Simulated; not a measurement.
# LaFeO₃ seen along its three axes

LaFeO₃ (space group I4/mcm, No. 140), with a = 5.373 Å and c = 7.706 Å. Cell and atoms were relaxed with PBEsol.

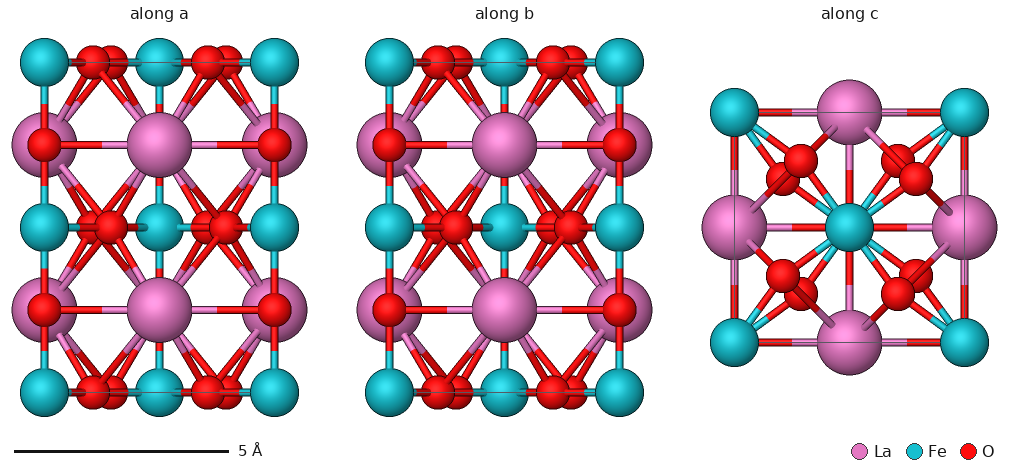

Down c the outline of the cell is a square, 5.37 Å on a side. The other two views show the cell's height c = 7.71 Å.

Atoms that lie behind one another merge in such a view: the 45 balls drawn show at 27 places down a, 27 places down b and 17 places down c.

Measured cost: 60 s on 4 threads of Arm Neoverse V2, shared host (cell relaxation, PBEsol, spin-polarised, LaFeO3, 10 atoms, k-mesh 10×10×10, cutoff 420 eV).
